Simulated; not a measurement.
**C₅H₁₅N₃OW: a spread of methods and bases**

Aim: run C₅H₁₅N₃OW under a spread of inputs, and see what each costs and gives.

Program: an electronic-structure code, Gaussian basis. Level of theory: the settings change from run to run. These are calculated values, not measurements.

**1. The geometry**

The geometry comes from an earlier relaxation with PBE0-D4 in a triple-zeta def2 set; it is a stationary point, not always the lowest conformer. W takes a core potential in def2 sets; no spin-orbit term is included.

SMILES `C[N]=[W](=[O])([N](C)C)[N](C)C`, 25 atoms, charge 0, spin multiplicity 1.

Atoms are counted from 1 here; the program's logs count them from 0.

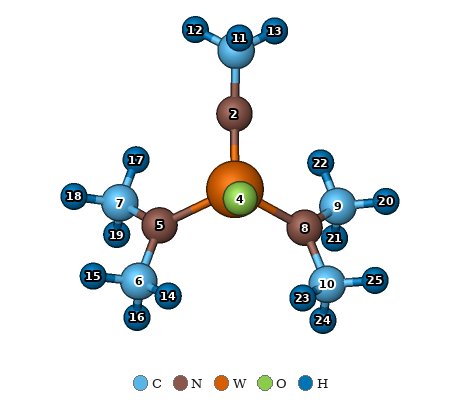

The structure; colours as in the key; atoms are numbered from 1 in the order of the file.

**2. B2GP-PLYP/x2c-TZVPPall**

Set apart from the defaults: charge +1, multiplicity 2.

in.yaml reads:

```yaml
crystal:
  periodic: [false, false, false]
  atoms:
    - {symbol: C, position_ang: [1.068915, -3.208166, -0.267724]}
    - {symbol: N, position_ang: [0.620221, -1.868829, -0.122312]}
    - {symbol: W, position_ang: [0.139885, -0.287295, -0.733134]}
    - {symbol: O, position_ang: [0.191462, -0.115199, -2.448814]}
    - {symbol: N, position_ang: [-1.694678, 0.007315, -0.122405]}
    - {symbol: C, position_ang: [-2.502531, 1.038012, -0.736761]}
    - {symbol: C, position_ang: [-2.389837, -0.694352, 0.929105]}
    - {symbol: N, position_ang: [1.364225, 1.009666, 0.069605]}
    - {symbol: C, position_ang: [2.211588, 0.815300, 1.220911]}
    - {symbol: C, position_ang: [1.475506, 2.339220, -0.489228]}
    - {symbol: H, position_ang: [1.222252, -3.487177, -1.316145]}
    - {symbol: H, position_ang: [0.341684, -3.902969, 0.167780]}
    - {symbol: H, position_ang: [2.015173, -3.352944, 0.266085]}
    - {symbol: H, position_ang: [-1.971904, 1.513007, -1.564539]}
    - {symbol: H, position_ang: [-3.432598, 0.615095, -1.139763]}
    - {symbol: H, position_ang: [-2.773766, 1.817576, -0.011862]}
    - {symbol: H, position_ang: [-1.764099, -1.487370, 1.335830]}
    - {symbol: H, position_ang: [-3.319408, -1.141840, 0.550423]}
    - {symbol: H, position_ang: [-2.661399, -0.013619, 1.747865]}
    - {symbol: H, position_ang: [3.262547, 1.014950, 0.969223]}
    - {symbol: H, position_ang: [1.933240, 1.495778, 2.037596]}
    - {symbol: H, position_ang: [2.130771, -0.207926, 1.584704]}
    - {symbol: H, position_ang: [0.867805, 2.439331, -1.390899]}
    - {symbol: H, position_ang: [1.149501, 3.102996, 0.229893]}
    - {symbol: H, position_ang: [2.515464, 2.559431, -0.765420]}
basis:
  gaussian: {orbitals: x2c-TZVPPall}
total_charge: 1
magnetization: {spin_polarized: true, initial_magnetization: 1}
hamiltonian: {xc: {name: B2GP-PLYP}}
output: {forces: true}
```

Run with:

```
$ dft run in.yaml --threads 4 --pin off --events-out ev --progress --plain --max-ram 66560MiB --backend cuda --devices 0, --max-vram 37GiB
```

Standard output (excerpt; [...] marks lines left out):

```text
Functional definition: B2GP-PLYP
  name "B2GP-PLYP"
  cite "Karton, Tarnopolsky, Lamère, Schatz & Martin, J. Phys. Chem. A 112, 12868 (2008) doi:10.1021/jp801805p"
  cite "Becke, Phys. Rev. A 38, 3098 (1988) doi:10.1103/PhysRevA.38.3098"
  cite "Lee, Yang & Parr, Phys. Rev. B 37, 785 (1988) doi:10.1103/PhysRevB.37.785"
[...]
3710 factors; integrals over basis functions are off by at most 1.2e-3 eV
[...]
mean field -451211.05771174 eV, -16581.7005290667 hartree, gradient 1.0e-5 eV, S^2 0.929109; 4 other end points of the search recorded, 0 dependent functions left out
32 core orbitals not correlated: weight in the atoms' cores, before any rotation towards them, 1.000 or more for the frozen orbitals, at most 0.000 for the correlated occupied ones
reference -451211.05789671 eV, -16581.7005358644 hartree; 42, 41 occupied and 512, 513 virtual orbitals, 3710 factors
second order -76.59922130 eV of doubles, -0.00000000 eV of singles
[...]
Total energy: -451238.63361638 eV, -16582.7139248707 hartree
Relativity: scalar
Atom 0 at     1.068915    -3.208166    -0.267724 Å, force     0.291376    -0.872993    -0.081364 eV/Å
Atom 1 at     0.620221    -1.868829    -0.122312 Å, force    -0.200006     0.657400    -0.269036 eV/Å
Atom 2 at     0.139885    -0.287295    -0.733134 Å, force     0.379030    -0.991094    -0.916233 eV/Å
Atom 3 at     0.191462    -0.115199    -2.448814 Å, force     0.027119    -0.119376     0.195297 eV/Å
[...]
Atom 9 at     1.475506     2.339220    -0.489228 Å, force     0.045014     0.557156    -0.656459 eV/Å
Atom 10 at     1.222252    -3.487177    -1.316145 Å, force    -0.064655     0.160974     0.204681 eV/Å
Atom 11 at     0.341684    -3.902969     0.167780 Å, force     0.106360     0.220254    -0.055519 eV/Å
Atom 12 at     2.015173    -3.352944     0.266085 Å, force    -0.209605     0.116421    -0.074220 eV/Å
Atom 13 at    -1.971904     1.513007    -1.564539 Å, force    -0.057868    -0.099298     0.158674 eV/Å
Atom 14 at    -3.432598     0.615095    -1.139763 Å, force     0.203449     0.014722     0.179332 eV/Å
Atom 15 at    -2.773766     1.817576    -0.011862 Å, force     0.093206    -0.299609    -0.015893 eV/Å
Atom 16 at    -1.764099    -1.487370     1.335830 Å, force    -0.094758     0.163268    -0.082555 eV/Å
Atom 17 at    -3.319408    -1.141840     0.550423 Å, force     0.200221     0.199231    -0.012614 eV/Å
Atom 18 at    -2.661399    -0.013619     1.747865 Å, force     0.062690    -0.013488    -0.296810 eV/Å
Atom 19 at     3.262547     1.014950     0.969223 Å, force    -0.275832     0.043554    -0.043492 eV/Å
Atom 20 at     1.933240     1.495778     2.037596 Å, force    -0.008213    -0.036864    -0.301557 eV/Å
Atom 21 at     2.130771    -0.207926     1.584704 Å, force    -0.011079     0.190578    -0.077905 eV/Å
Atom 22 at     0.867805     2.439331    -1.390899 Å, force     0.086165    -0.051494     0.168212 eV/Å
Atom 23 at     1.149501     3.102996     0.229893 Å, force     0.103528    -0.296288    -0.013962 eV/Å
Atom 24 at     2.515464     2.559431    -0.765420 Å, force    -0.192251    -0.114260     0.154042 eV/Å
Dipole moment:    -0.213847     0.477219     0.937646 e Å
```

Run time: 45 s. Hardware: 1 × H100 (card shared with other runs) with 4 threads, shared host; peak host memory 7.8 GiB.

Largest force 1.402 eV/Å, ⟨S²⟩ 0.929. The spin excess of 0.18 shows a contaminated determinant.

**3. LC-wPBE/def2-TZVPD**

Options: charge -1, multiplicity 2, atoms shaken by 0.03 Å.

in.yaml reads:

```yaml
crystal:
  periodic: [false, false, false]
  atoms:
    - {symbol: C, position_ang: [1.102111, -3.158088, -0.257548]}
    - {symbol: N, position_ang: [0.580670, -1.863311, -0.115510]}
    - {symbol: W, position_ang: [0.149299, -0.253206, -0.719976]}
    - {symbol: O, position_ang: [0.220752, -0.135631, -2.471408]}
    - {symbol: N, position_ang: [-1.681155, -0.018372, -0.126933]}
    - {symbol: C, position_ang: [-2.545764, 1.056095, -0.788187]}
    - {symbol: C, position_ang: [-2.404137, -0.713990, 0.956661]}
    - {symbol: N, position_ang: [1.368314, 1.018201, 0.048428]}
    - {symbol: C, position_ang: [2.183470, 0.824426, 1.232498]}
    - {symbol: C, position_ang: [1.469505, 2.322046, -0.512179]}
    - {symbol: H, position_ang: [1.230831, -3.483372, -1.327124]}
    - {symbol: H, position_ang: [0.296507, -3.874952, 0.164768]}
    - {symbol: H, position_ang: [2.013496, -3.342777, 0.258925]}
    - {symbol: H, position_ang: [-1.968534, 1.535008, -1.551251]}
    - {symbol: H, position_ang: [-3.389228, 0.635532, -1.179474]}
    - {symbol: H, position_ang: [-2.731935, 1.812914, 0.026395]}
    - {symbol: H, position_ang: [-1.788757, -1.508536, 1.320523]}
    - {symbol: H, position_ang: [-3.362174, -1.172698, 0.518943]}
    - {symbol: H, position_ang: [-2.643931, 0.027075, 1.691381]}
    - {symbol: H, position_ang: [3.254949, 1.000135, 0.993043]}
    - {symbol: H, position_ang: [1.954756, 1.541117, 2.027527]}
    - {symbol: H, position_ang: [2.150640, -0.216741, 1.601031]}
    - {symbol: H, position_ang: [0.871947, 2.449221, -1.347910]}
    - {symbol: H, position_ang: [1.136588, 3.139599, 0.211091]}
    - {symbol: H, position_ang: [2.513104, 2.608019, -0.782437]}
basis:
  gaussian: {orbitals: def2-TZVPD}
total_charge: -1
magnetization: {spin_polarized: true, initial_magnetization: 1}
hamiltonian: {xc: {name: LC-wPBE}}
output: {forces: true}
```

Launched as before.

Standard output (excerpt; [...] marks lines left out):

```text
Functional definition: LC-wPBE
  name "LC-wPBE"
  cite "Vydrov & Scuseria, J. Chem. Phys. 125, 234109 (2006) doi:10.1063/1.2409292"
  cite "Heyd & Scuseria, J. Chem. Phys. 120, 7274 (2004) doi:10.1063/1.1668634"
  cite "Ernzerhof & Perdew, J. Chem. Phys. 109, 3313 (1998) doi:10.1063/1.476928"
  cite "Perdew, Burke & Ernzerhof, Phys. Rev. Lett. 77, 3865 (1996) doi:10.1103/PhysRevLett.77.3865"
  parent pbe
[...]
2702 factors; their error is unknown
1307 factors; integrals over basis functions are off by at most 3.9e-5 eV
[...]
mean field -13771.88058965 eV, -506.1072767537 hartree, gradient 5.6e-6 eV, S^2 0.757160; 6 other end points of the search recorded, 0 dependent functions left out
[...]
reference -13771.88058967 eV, -506.1072767544 hartree; 45, 44 occupied and 469, 470 virtual orbitals, 2702 factors
Total energy: -13771.88058967 eV, -506.1072767544 hartree
[...]
Atom 15 at    -2.731935     1.812914     0.026395 Å, force    -0.431077    -0.445996    -0.907736 eV/Å
Atom 16 at    -1.788757    -1.508536     1.320523 Å, force     0.401094    -0.399289     0.432226 eV/Å
Atom 17 at    -3.362174    -1.172698     0.518943 Å, force     0.985385     0.557994     0.782675 eV/Å
Atom 18 at    -2.643931     0.027075     1.691381 Å, force    -0.444403     0.195714     0.996893 eV/Å
Atom 19 at     3.254949     1.000135     0.993043 Å, force    -0.213768     0.054358    -0.017076 eV/Å
Atom 20 at     1.954756     1.541117     2.027527 Å, force    -0.259773    -0.034082     0.230166 eV/Å
Atom 21 at     2.150640    -0.216741     1.601031 Å, force    -0.401945     0.558885    -0.175462 eV/Å
Atom 22 at     0.871947     2.449221    -1.347910 Å, force    -1.180920    -0.017357    -1.898866 eV/Å
Atom 23 at     1.136588     3.139599     0.211091 Å, force     0.297758    -0.756714    -0.460414 eV/Å
Atom 24 at     2.513104     2.608019    -0.782437 Å, force    -0.321893    -0.256457     0.008101 eV/Å
Dipole moment:    -0.231559     0.616827     0.689247 e Å
```

It took 22 s on 1 × H100 (card shared with other runs) with 4 threads, shared host.

Largest force 5.207 eV/Å, ⟨S²⟩ 0.757.

**4. SPW92/def2-mTZVP**

This run has coordinates scaled by 1.05, a point charge of -1.00 e beside it.

in.yaml reads:

```yaml
crystal:
  periodic: [false, false, false]
  atoms:
    - {symbol: C, position_ang: [1.122361, -3.368575, -0.281110]}
    - {symbol: N, position_ang: [0.651232, -1.962271, -0.128428]}
    - {symbol: W, position_ang: [0.146880, -0.301660, -0.769791]}
    - {symbol: O, position_ang: [0.201035, -0.120958, -2.571255]}
    - {symbol: N, position_ang: [-1.779412, 0.007681, -0.128526]}
    - {symbol: C, position_ang: [-2.627658, 1.089913, -0.773600]}
    - {symbol: C, position_ang: [-2.509329, -0.729070, 0.975560]}
    - {symbol: N, position_ang: [1.432436, 1.060149, 0.073085]}
    - {symbol: C, position_ang: [2.322167, 0.856065, 1.281957]}
    - {symbol: C, position_ang: [1.549281, 2.456181, -0.513690]}
    - {symbol: H, position_ang: [1.283364, -3.661535, -1.381952]}
    - {symbol: H, position_ang: [0.358769, -4.098118, 0.176169]}
    - {symbol: H, position_ang: [2.115932, -3.520591, 0.279389]}
    - {symbol: H, position_ang: [-2.070499, 1.588657, -1.642766]}
    - {symbol: H, position_ang: [-3.604227, 0.645849, -1.196751]}
    - {symbol: H, position_ang: [-2.912454, 1.908455, -0.012455]}
    - {symbol: H, position_ang: [-1.852304, -1.561738, 1.402621]}
    - {symbol: H, position_ang: [-3.485378, -1.198932, 0.577944]}
    - {symbol: H, position_ang: [-2.794469, -0.014300, 1.835258]}
    - {symbol: H, position_ang: [3.425675, 1.065698, 1.017684]}
    - {symbol: H, position_ang: [2.029902, 1.570566, 2.139476]}
    - {symbol: H, position_ang: [2.237309, -0.218322, 1.663939]}
    - {symbol: H, position_ang: [0.911195, 2.561297, -1.460444]}
    - {symbol: H, position_ang: [1.206976, 3.258146, 0.241387]}
    - {symbol: H, position_ang: [2.641237, 2.687402, -0.803691]}
basis:
  gaussian: {orbitals: def2-mTZVP, point_charges: [{charge: -1.00, position_ang: [8.036, -0.061, 0.118]}]}
hamiltonian: {xc: {name: SPW92}}
output: {forces: true}
```

Run with:

```
$ dft run in.yaml --threads 4 --pin off --events-out ev --progress --plain --max-ram 66560MiB --backend cpu
```

Standard output (excerpt; [...] marks lines left out):

```text
Functional definition: SPW92
  name "SPW92"
  cite "Dirac, Proc. Camb. Phil. Soc. 26, 376 (1930) doi:10.1017/S0305004100016108"
  cite "Slater, Phys. Rev. 81, 385 (1951) doi:10.1103/PhysRev.81.385"
  cite "Perdew & Wang, Phys. Rev. B 45, 13244 (1992) doi:10.1103/PhysRevB.45.13244"
[...]
2488 factors; their error is unknown
[...]
mean field -13673.23386259 eV, -502.4820763993 hartree, gradient 1.9e-5 eV, S^2 0.000000; 0 other end points of the search recorded, 0 dependent functions left out
[...]
reference -13673.23392944 eV, -502.4820788559 hartree; 44, 44 occupied and 213, 213 virtual orbitals, 2488 factors
Total energy: -13673.23392944 eV, -502.4820788559 hartree
Atom 0 at     1.122361    -3.368575    -0.281110 Å, force    -0.218104     0.814777     0.005462 eV/Å
Atom 1 at     0.651232    -1.962271    -0.128428 Å, force    -0.200230     0.528731    -0.989980 eV/Å
[...]
Atom 15 at    -2.912454     1.908455    -0.012455 Å, force     0.338289    -0.917523    -0.766646 eV/Å
Atom 16 at    -1.852304    -1.561738     1.402621 Å, force    -0.616811     0.967312    -0.580299 eV/Å
Atom 17 at    -3.485378    -1.198932     0.577944 Å, force     1.050569     0.537158     0.349167 eV/Å
Atom 18 at    -2.794469    -0.014300     1.835258 Å, force     0.340002    -0.709992    -0.963512 eV/Å
Atom 19 at     3.425675     1.065698     1.017684 Å, force    -1.275586    -0.266131     0.205861 eV/Å
Atom 20 at     2.029902     1.570566     2.139476 Å, force     0.214253    -0.737416    -1.006665 eV/Å
Atom 21 at     2.237309    -0.218322     1.663939 Å, force     0.026515     1.176332    -0.551918 eV/Å
Atom 22 at     0.911195     2.561297    -1.460444 Å, force     0.663064    -0.259797     1.051438 eV/Å
Atom 23 at     1.206976     3.258146     0.241387 Å, force     0.356266    -0.952066    -0.749350 eV/Å
Atom 24 at     2.641237     2.687402    -0.803691 Å, force    -1.189550    -0.366199     0.378888 eV/Å
Dipole moment:     0.304846     0.113100     0.672015 e Å
```

It took 7.5 s on 4 threads, shared host.

Largest force 3.200 eV/Å, dipole 3.59 D.

**5. revPBE0/def2-SVPD**

Set apart from the defaults: atoms shaken by 0.08 Å, finite nuclei, D3(BJ) dispersion, relativity set to scalar.

in.yaml reads:

```yaml
crystal:
  periodic: [false, false, false]
  atoms:
    - {symbol: C, position_ang: [1.244221, -3.189998, -0.332374]}
    - {symbol: N, position_ang: [0.645436, -1.935755, 0.050908]}
    - {symbol: W, position_ang: [0.269164, -0.222394, -0.617855]}
    - {symbol: O, position_ang: [0.214260, -0.121712, -2.493810]}
    - {symbol: N, position_ang: [-1.611056, 0.090380, -0.221745]}
    - {symbol: C, position_ang: [-2.500570, 0.815097, -0.595903]}
    - {symbol: C, position_ang: [-2.467017, -0.644596, 0.864991]}
    - {symbol: N, position_ang: [1.443951, 0.943127, 0.015150]}
    - {symbol: C, position_ang: [2.238788, 0.801505, 1.280760]}
    - {symbol: C, position_ang: [1.455067, 2.331930, -0.550220]}
    - {symbol: H, position_ang: [1.292030, -3.467853, -1.264394]}
    - {symbol: H, position_ang: [0.170051, -3.886217, 0.072177]}
    - {symbol: H, position_ang: [1.862702, -3.406273, 0.230396]}
    - {symbol: H, position_ang: [-1.978984, 1.460094, -1.556031]}
    - {symbol: H, position_ang: [-3.362898, 0.641649, -1.145532]}
    - {symbol: H, position_ang: [-2.714328, 1.925353, 0.029566]}
    - {symbol: H, position_ang: [-1.709406, -1.640050, 1.360559]}
    - {symbol: H, position_ang: [-3.322280, -1.223282, 0.480577]}
    - {symbol: H, position_ang: [-2.610050, 0.029573, 1.555239]}
    - {symbol: H, position_ang: [3.293518, 0.990611, 0.893934]}
    - {symbol: H, position_ang: [1.855527, 1.528809, 2.079154]}
    - {symbol: H, position_ang: [2.118286, -0.312856, 1.576430]}
    - {symbol: H, position_ang: [0.761473, 2.334256, -1.349349]}
    - {symbol: H, position_ang: [1.121239, 3.041262, 0.348907]}
    - {symbol: H, position_ang: [2.317773, 2.521940, -0.664673]}
basis:
  gaussian: {orbitals: def2-SVPD, nuclear_model: gaussian}
hamiltonian: {xc: {name: revPBE0}, dispersion: d3bj, pseudopotentials: {relativity: scalar}}
```

Run with:

```
$ dft run in.yaml --threads 4 --pin off --events-out ev --progress --plain --max-ram 66560MiB --backend cuda --devices 0, --max-vram 37GiB
```

Standard output (excerpt; [...] marks lines left out):

```text
Functional definition: revPBE0
  name "revPBE0"
  cite "Zhang & Yang, Phys. Rev. Lett. 80, 890 (1998) doi:10.1103/PhysRevLett.80.890"
  cite "Adamo & Barone, J. Chem. Phys. 110, 6158 (1999) doi:10.1063/1.478522"
  cite "Perdew, Burke & Ernzerhof, Phys. Rev. Lett. 77, 3865 (1996) doi:10.1103/PhysRevLett.77.3865"
[...]
2871 factors; their error is unknown
[...]
mean field -13757.36828039 eV, -505.5739592253 hartree, gradient 5.5e-5 eV, S^2 0.000000; 0 other end points of the search recorded, 0 dependent functions left out
reference -13757.36834515 eV, -505.5739616049 hartree; 44, 44 occupied and 294, 294 virtual orbitals, 2871 factors
Total energy: -13758.85616763 eV, -505.6286380726 hartree
Relativity: scalar
```

It took 4.4 s on 1 × H100 (card shared with other runs) with 4 threads, shared host.

**6. SVWN5/def2-mTZVPP**

This run has multiplicity 3.

in.yaml reads:

```yaml
crystal:
  periodic: [false, false, false]
  atoms:
    - {symbol: C, position_ang: [1.068915, -3.208166, -0.267724]}
    - {symbol: N, position_ang: [0.620221, -1.868829, -0.122312]}
    - {symbol: W, position_ang: [0.139885, -0.287295, -0.733134]}
    - {symbol: O, position_ang: [0.191462, -0.115199, -2.448814]}
    - {symbol: N, position_ang: [-1.694678, 0.007315, -0.122405]}
    - {symbol: C, position_ang: [-2.502531, 1.038012, -0.736761]}
    - {symbol: C, position_ang: [-2.389837, -0.694352, 0.929105]}
    - {symbol: N, position_ang: [1.364225, 1.009666, 0.069605]}
    - {symbol: C, position_ang: [2.211588, 0.815300, 1.220911]}
    - {symbol: C, position_ang: [1.475506, 2.339220, -0.489228]}
    - {symbol: H, position_ang: [1.222252, -3.487177, -1.316145]}
    - {symbol: H, position_ang: [0.341684, -3.902969, 0.167780]}
    - {symbol: H, position_ang: [2.015173, -3.352944, 0.266085]}
    - {symbol: H, position_ang: [-1.971904, 1.513007, -1.564539]}
    - {symbol: H, position_ang: [-3.432598, 0.615095, -1.139763]}
    - {symbol: H, position_ang: [-2.773766, 1.817576, -0.011862]}
    - {symbol: H, position_ang: [-1.764099, -1.487370, 1.335830]}
    - {symbol: H, position_ang: [-3.319408, -1.141840, 0.550423]}
    - {symbol: H, position_ang: [-2.661399, -0.013619, 1.747865]}
    - {symbol: H, position_ang: [3.262547, 1.014950, 0.969223]}
    - {symbol: H, position_ang: [1.933240, 1.495778, 2.037596]}
    - {symbol: H, position_ang: [2.130771, -0.207926, 1.584704]}
    - {symbol: H, position_ang: [0.867805, 2.439331, -1.390899]}
    - {symbol: H, position_ang: [1.149501, 3.102996, 0.229893]}
    - {symbol: H, position_ang: [2.515464, 2.559431, -0.765420]}
basis:
  gaussian: {orbitals: def2-mTZVPP}
magnetization: {spin_polarized: true, initial_magnetization: 2}
hamiltonian: {xc: {name: SVWN5}}
output: {forces: true}
```

Run with:

```
$ dft run in.yaml --threads 4 --pin off --events-out ev --progress --plain --max-ram 66560MiB --backend cpu
```

Standard output (excerpt; [...] marks lines left out):

```text
Functional definition: SVWN5
  name "SVWN5"
  cite "Dirac, Proc. Camb. Phil. Soc. 26, 376 (1930) doi:10.1017/S0305004100016108"
  cite "Slater, Phys. Rev. 81, 385 (1951) doi:10.1103/PhysRev.81.385"
  cite "Vosko, Wilk & Nusair, Can. J. Phys. 58, 1200 (1980) doi:10.1139/p80-159"
[...]
2745 factors; their error is unknown
[...]
mean field -13671.65327418 eV, -502.4239908466 hartree, gradient 3.4e-6 eV, S^2 2.002660; 8 other end points of the search recorded, 0 dependent functions left out
[...]
reference -13671.65333483 eV, -502.4239930757 hartree; 45, 43 occupied and 257, 259 virtual orbitals, 2745 factors
Total energy: -13671.65333483 eV, -502.4239930757 hartree
Atom 0 at     1.068915    -3.208166    -0.267724 Å, force    -0.291159     0.882918    -0.008924 eV/Å
Atom 1 at     0.620221    -1.868829    -0.122312 Å, force     0.620960    -2.191731     1.730722 eV/Å
[...]
Atom 15 at    -2.773766     1.817576    -0.011862 Å, force    -0.100452     0.286645     0.410667 eV/Å
Atom 16 at    -1.764099    -1.487370     1.335830 Å, force     0.286347    -0.256804     0.090678 eV/Å
Atom 17 at    -3.319408    -1.141840     0.550423 Å, force    -0.306870    -0.096484    -0.128326 eV/Å
Atom 18 at    -2.661399    -0.013619     1.747865 Å, force    -0.123936     0.360265     0.273366 eV/Å
Atom 19 at     3.262547     1.014950     0.969223 Å, force     0.316107     0.107815    -0.090940 eV/Å
Atom 20 at     1.933240     1.495778     2.037596 Å, force    -0.143962     0.355075     0.275505 eV/Å
Atom 21 at     2.130771    -0.207926     1.584704 Å, force    -0.088483    -0.378656     0.067291 eV/Å
Atom 22 at     0.867805     2.439331    -1.390899 Å, force    -0.229692    -0.059484    -0.248577 eV/Å
Atom 23 at     1.149501     3.102996     0.229893 Å, force    -0.136976     0.272083     0.406697 eV/Å
Atom 24 at     2.515464     2.559431    -0.765420 Å, force     0.346524     0.030963    -0.015870 eV/Å
Dipole moment:    -0.148391     0.321412     0.713632 e Å
```

It took 81 s on 4 threads, shared host; peak memory 1.8 GiB.

Largest force 3.523 eV/Å, dipole 3.83 D, ⟨S²⟩ 2.003.

(Part 1 of 2 ends here.)

Hardware used for the timed runs behind this: 4 threads (processor not recorded), plus one NVIDIA H100 GPU for 3 of the runs. Some GPUs were shared with other jobs. The program was a development build.
